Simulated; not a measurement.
# Structure of RbCl

RbCl (space group Pm3̄m, No. 221); a = 3.785 Å. The picture shows the structure after relaxing cell and atoms with LDA.

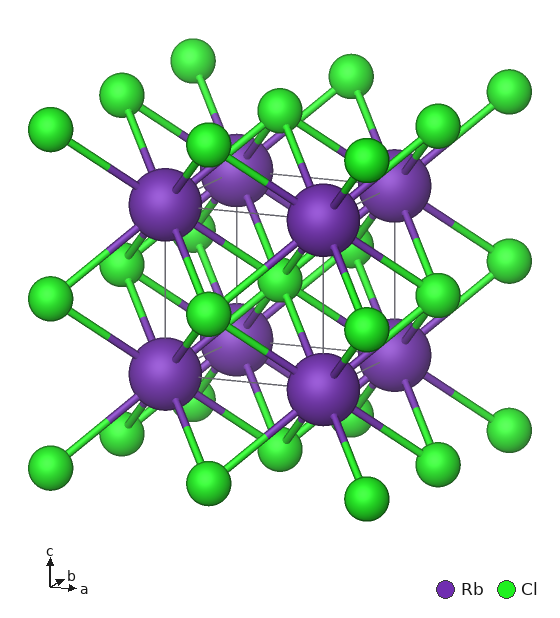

The frame is the conventional cell. Atoms beyond the cell are drawn where they complete the neighbours of those inside.

**By how many Cl atoms is Rb surrounded, and in which shape?** Eight Cl, at the corners of a regular cube, 3.28 Å away.

**And seen from Cl: to which atoms is it bound?** To eight Rb.

**Which formula do these two numbers give?** Each Rb has 8 bonds to Cl and each Cl has 8 to Rb, so there is 8/8 = 1 Cl for each Rb: RbCl.

RbCl normally takes another structure (Fm3̄m).

Run time: 1 s on 2 threads of Arm Neoverse V2, shared host (cell relaxation, LDA, RbCl, 2 atoms, k-mesh 6×6×6, cutoff 420 eV).
